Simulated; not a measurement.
# ZrCrF₆: which moments are parallel?

ZrCrF₆ (space group Fm3̄m, No. 225). Collinear spins, PBEsol+U. Arrows show the moments; their direction in space is only a way to draw them. Other atoms are drawn small. Thin lines mark a cell that repeats in the calculation.

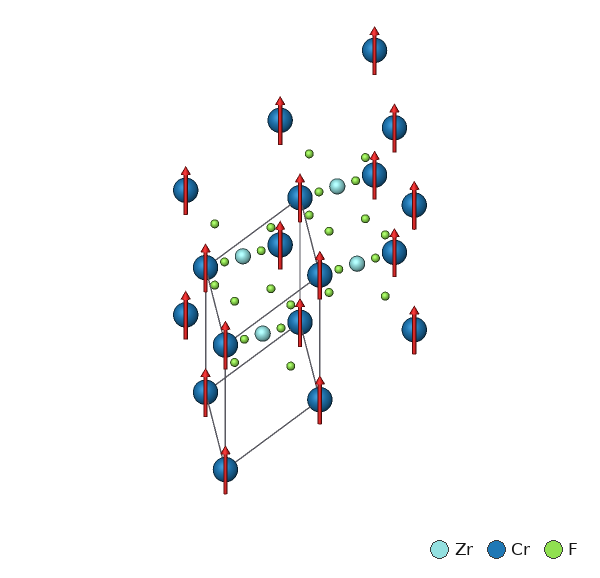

The Cr atoms carry 3.25 μB each, as the program attributes them to the atoms. The cell that ran holds one such atom, so the moments of all Cr atoms are parallel by construction. One run doesn't tell whether another order has a lower energy.

The run (SCF, PBEsol+U, spin-polarised, ZrCrF6, 8 atoms, k-mesh 6×6×6, cutoff 420 eV) took 99 s on 4 threads of Arm Neoverse V1, shared host.
